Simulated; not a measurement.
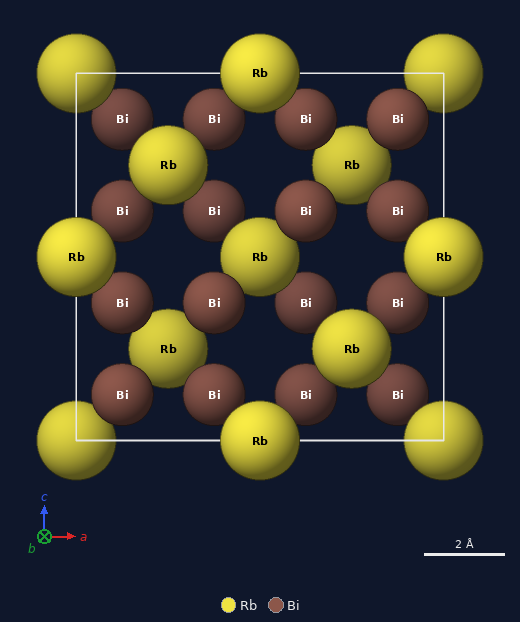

**Figure 1.** The structure (spheres-only view of the cell 4 times as large as that of the calculation, set on its symmetry axes, along the b axis).

## Run report: RbBi$_{2}$, single-point calculation

- system: RbBi$_{2}$ (Fd-3m, 6 atoms in the cell)
- method: DFT, PBE, plane waves, PAW, no spin polarisation

The structure derives from a Materials Project entry.

Input
```yaml
crystal:
  lattice:
    - [0.0, 4.6299079317, 4.6299079317]
    - [4.6299079317, 0.0, 4.6299079317]
    - [4.6299079317, 4.6299079317, 0.0]
  atoms:
    - { symbol: Rb, position: [0.5, 0.5, 0.5] }
    - { symbol: Rb, position: [0.75, 0.75, 0.75] }
    - { symbol: Bi, position: [0.625, 0.125, 0.125] }
    - { symbol: Bi, position: [0.125, 0.125, 0.125] }
    - { symbol: Bi, position: [0.125, 0.125, 0.625] }
    - { symbol: Bi, position: [0.125, 0.625, 0.125] }
basis:
  ecutwfc: 240.0
kpoints:
  mp_grid: { grid: [6, 6, 6] }
hamiltonian:
  xc: pbe
scf:
  occupations: { method: fermi_dirac, width: 0.15 }
output:
  forces: true
  stress: true
  eigenvalues: true
```

Machine: 1 thread of Intel Xeon @ 2.90GHz (Ice Lake), 16 GiB of memory available, shared host.

Launch command:
```bash
dft run input.yaml --threads 1 --pin off --max-ram 2560MiB --backend cpu --events-out ev --progress --plain --runs-dir out
```

Log
```
Warning: basis.ecutwfc = 240 eV is below the records' recommended 420 eV, and the density's cutoff is lower with it unless basis.ecutrho_ratio is high enough to keep the records' density cutoff: compare with a run at a higher cutoff
band count auto-derived: 48 (N_el = 78.0; filled up to band 39; 47 by the electrons, moments and atoms)
Engine: dft, x86_64-unknown-linux-gnu
Pseudopotentials: kind: paw
Pseudopotential: Rb, paw, valence charge 9, recommended cutoff 420 eV (normal), Rb.paw
Pseudopotential: Bi, paw, valence charge 15, recommended cutoff 420 eV (normal), Bi.paw
Functional definition: PBE
  parameter kappa = 0.804
  parameter beta = 0.06672455060314922
  exchange = pbe_x(kappa = kappa, mu = beta*pi^2/3)
  correlation = pbe_c(beta = beta)
Crystal: 6 atoms, lattice volume = 198.494 Å³
Basis set: ecut = 240 eV, 1687 PW (Γ), exchange–correlation on 72×72×72 points (8 copies of the dense FFT grid, shifted against one another)
Bands: 48, of which v1, the nominal top of the filled ones, is band 39 counted from 1 (38 counted from 0)
Symmetry: 48 space group operations
Space group: Fd-3m (ITA 227), of the structure as read, at distance tolerance 5.8e-5 Å
k-points: 16 of 216
Non-local potential: Rb, projectors of the file, l = 0: 3, l = 1: 2, l = 2: 2
Non-local potential: Bi, projectors of the file, l = 0: 2, l = 1: 2, l = 2: 2, l = 3: 2
PAW form: soft (Blöchl's): semilocal exchange-correlation on the pseudo side does not see the compensation charge
PAW one-centre angular grid: Rb, 110 points (default); XC on 64 Gauss nodes
PAW one-centre angular grid: Bi, 590 points (default); XC on 64 Gauss nodes
Initial density: superposition of atomic densities (neutral atoms: chi_scale 0, normalization atom), corrected by the library's trained network
Initial wavefunctions: pseudopotential atomic-orbital guess
Functional: x = pbe(κ = 0.804, μ = 0.2195149727645171), c = pbe(β = 0.06672455060314922)
SCF iter   1: F=—  HF=-56116.021847 eV  |F-HF|=—  |Δ(HF+E_count)|=         —  Δρ=1.57e-2  dr2=1.99e-1  ethr=1.77e-3  ⟨swp⟩=9.2  Hψ=3640  notcnv=0
preconditioner: auto → Resta (q_TF=auto, 2.335 Å⁻¹)  ε∞=2.5  [insulator: Δε(μ)=0.769 eV  Ē_g=18.602 eV  σ=0.150 eV  W_gap=0.86  n_scr=50 (ndim 8)  ℏωp=22.7 eV  f_vac=0.001  D(μ)=0.45/eV (n_scr^D=0)  ε∞_Penn≈2.5]
SCF iter   2: F=—  HF=-56115.946232 eV  |F-HF|=—  |Δ(HF+E_count)|=   7.56e-2  Δρ=6.54e-3  dr2=2.73e-2  ethr=2.56e-4  ⟨swp⟩=2.0  Hψ=1386  notcnv=0
SCF iter   3: F=—  HF=-56115.942535 eV  |F-HF|=—  |Δ(HF+E_count)|=   3.70e-3  Δρ=1.18e-3  dr2=8.62e-4  ethr=3.50e-5  ⟨swp⟩=2.0  Hψ=1332  notcnv=0
SCF iter   4: F=—  HF=-56115.943013 eV  |F-HF|=—  |Δ(HF+E_count)|=   4.78e-4  Δρ=1.02e-4  dr2=2.02e-5  ethr=1.11e-6  ⟨swp⟩=2.0  Hψ=1040  notcnv=0
SCF iter   5: F=—  HF=-56115.943006 eV  |F-HF|=—  |Δ(HF+E_count)|=   7.44e-6  Δρ=9.47e-6  dr2=2.18e-7  ethr=2.60e-8  ⟨swp⟩=2.0  Hψ=946  notcnv=0
SCF iter   6: F=-56115.943006 eV  HF=-56115.943006 eV  |F-HF|=5.38e-10  |Δ(HF+E_count)|=   7.54e-8  Δρ=2.17e-6  dr2=1.24e-8  ethr=1.28e-10  ⟨swp⟩=6.1  Hψ=2963  notcnv=0
SCF 1 converged in 6 iterations: F = -56115.943006 eV  dr2 = 1.24e-8
  greatest PAW one-centre occupation: 1.002 electrons in one spin orbital (limit 2), on the Bi atom at site 2 (counted from 0), in its partial waves of l = 2
SCF converged after 6 iterations
Free energy (F): -56115.943006 eV
Harris-Foulkes:  -56115.943006 eV  (|F-HF|=5.38e-10)
Internal energy: -56115.888706 eV  (E = F + TS)
E sigma→0 (E₀):  -56115.915856 eV
Entropy (-TS):   -0.054299 eV (-9.050 meV/atom)
Fermi energy:    9.896827 eV
--- Per-component energies (eV) ---
  E_band       = -517.544516
  E_kinetic    = 1641.691172
  E_local      = -7436.171416  (includes V_loc(G=0)·N_el)
  E_nonlocal   = 2536.843327
  E_hartree    = 2404.889940
  E_xc         = -878.044653
  E_vxc        = -865.845143  (∫ρ·V_xc dr)
  E_paw        = -47874.768532  (= ΣΔE_a)
  E_vpaw       = -1203.823370  (= ΣTr[D̂ρ^β])
  E_aug_tail   = -0.026290  (compensation charges beyond the density's cutoff)
  E_ewald      = -6510.302254
  E_smearing   = -0.054299  (= −TS)
  E_closure    = 0.000000  (closes the sum)
  Σ components = -56115.943006   (vs F -56115.943006, Δ=0.00e0)
--- Forces (eV/Å), atoms counted from 1 ---
  atom   1  Rb     0.00000000     0.00000000     0.00000000
  atom   2  Rb     0.00000000     0.00000000    -0.00000000
  atom   3  Bi     0.00000000    -0.00000000     0.00000000
  atom   4  Bi     0.00000000    -0.00000000     0.00000000
  atom   5  Bi     0.00000000    -0.00000000    -0.00000000
  atom   6  Bi     0.00000000    -0.00000000    -0.00000000
  max |Σ_I F_I| component: 4.63e-17 eV/Å
--- Stress (GPa, compression-positive) ---
        5.471303       0.000000       0.000000
        0.000000       5.471303      -0.000000
        0.000000       0.000000       5.471303
  P = ⅓ Tr σ = 5.4713 GPa (54.713 kbar)
--- Band table (eV; the first three rows and the last of 16) ---
  k-point 0: bands = ["-17.7979", "-17.7415", "-13.3333", "-13.1943", "-13.1943", "-13.1864", "-13.1864", "-13.1864", "-13.0351", "-13.0351", "-13.0351", "-12.9922", "-12.9922", "-12.9922", "-12.9871", "-12.9871", "-12.9871", "-12.9429", "-12.9429", "-12.9347", "-12.9347", "-12.9347", "-3.1886", "-2.0632", "-2.0632", "-2.0632", "-1.8770", "-1.8770", "-1.8770", "0.1176", "0.1176", "0.1176", "4.1487", "6.4385", "6.4385", "6.4385", "7.3763", "7.3763", "11.0604", "13.1356", "13.1356", "13.1356", "13.5377", "13.5377", "13.5377", "14.3576", "14.3576", "14.3576"]
  k-point 1: bands = ["-17.7946", "-17.7448", "-13.2879", "-13.1861", "-13.1809", "-13.1809", "-13.1661", "-13.1661", "-13.0389", "-13.0389", "-13.0317", "-13.0238", "-13.0238", "-13.0022", "-13.0016", "-12.9940", "-12.9940", "-12.9662", "-12.9662", "-12.9335", "-12.9335", "-12.9331", "-3.1442", "-2.0779", "-2.0779", "-2.0741", "-1.8646", "-1.8646", "-1.8158", "-0.2238", "0.0913", "0.0913", "4.5965", "6.5089", "6.5957", "6.5957", "7.5409", "7.5409", "11.4869", "12.1078", "12.1078", "13.0216", "13.1054", "13.1857", "13.6509", "13.6509", "14.2100", "14.2100"]
  k-point 2: bands = ["-17.7876", "-17.7514", "-13.2594", "-13.1729", "-13.1729", "-13.1685", "-13.1051", "-13.1051", "-13.0691", "-13.0276", "-13.0276", "-13.0254", "-13.0175", "-13.0175", "-12.9934", "-12.9934", "-12.9800", "-12.9800", "-12.9706", "-12.9556", "-12.9556", "-12.9142", "-3.0546", "-2.1010", "-2.1010", "-1.9891", "-1.8466", "-1.8466", "-1.7278", "-0.8689", "0.0411", "0.0411", "5.1718", "6.8824", "6.8824", "7.2140", "8.1149", "8.1149", "10.5795", "10.5795", "11.0398", "12.1657", "12.7462", "13.2724", "13.7748", "13.7748", "14.1200", "14.1200"]
  k-point 15: bands = ["-17.7696", "-17.7696", "-13.1806", "-13.1806", "-13.1485", "-13.1485", "-13.0887", "-13.0887", "-13.0686", "-13.0686", "-13.0405", "-13.0405", "-13.0236", "-13.0236", "-13.0080", "-13.0080", "-12.9854", "-12.9854", "-12.9756", "-12.9756", "-12.9515", "-12.9515", "-2.5400", "-2.5400", "-2.0698", "-2.0698", "-1.8118", "-1.8118", "-1.5182", "-1.5182", "-0.0124", "-0.0124", "6.5590", "6.5590", "7.6659", "7.6659", "8.9574", "8.9574", "9.3026", "9.3026", "10.8499", "10.8499", "12.9300", "12.9300", "13.4971", "13.4971", "13.9232", "13.9232"]
```

Key numbers

| quantity | value |
| --- | --- |
| outcome | converged |
| space group (tolerance 0.01 Å) | Fd-3m (227) |
| electrons treated | 78 |
| free energy | −56115.9430 eV |
| Fermi energy | 9.897 eV |
| gap on the k-point mesh | none (metallic) |
| pressure | 5.47 GPa |
| largest force (length of the vector) | under 0.001 eV/Å |
| wall time | 2.6 s |
| peak memory | 0.44 GiB |

Remarks

Settings chosen away from the usual ones: volume x 0.88. These settings are looser than, or depart from, a standard set-up, so the numbers are not reference values for this system. Results for this metal are sensitive to the k-point mesh. Warnings of the run: the cutoff is below the recommended one. Spin–orbit coupling is left out, which matters for Bi.
